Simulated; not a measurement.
# Atoms in Ta₂Si

Ta₂Si in the tetragonal space group I4/mcm, with a = 6.170 Å and c = 5.050 Å. Cell and atoms were relaxed with r²SCAN.

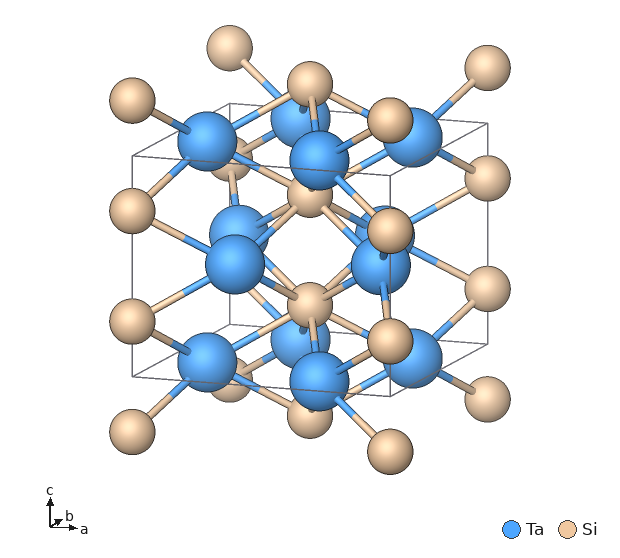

The frame is the conventional cell. Atoms beyond the cell are drawn where they complete the neighbours of those inside.

## Questions

1. How many Si atoms surround each Ta, and how far away?
2. And seen from Si: to which atoms is it bound?
3. Which formula do these two numbers give?

## Answers

1. Four Si, 2.63 Å away.
2. To eight Ta.
3. Each Ta has 4 bonds to Si and each Si has 8 to Ta, so there are 4/8 Si for each Ta: Ta₂Si.

The structure is taken as given: this run doesn't tell whether it is the form that the compound takes at room conditions.

Cost of the run (cell relaxation, r2SCAN, Ta2Si, 6 atoms, k-mesh 10×10×10, cutoff 500 eV): 36 s of wall time on 4 threads of Intel Xeon Platinum 8375C at 2.90GHz (Ice Lake), shared host.
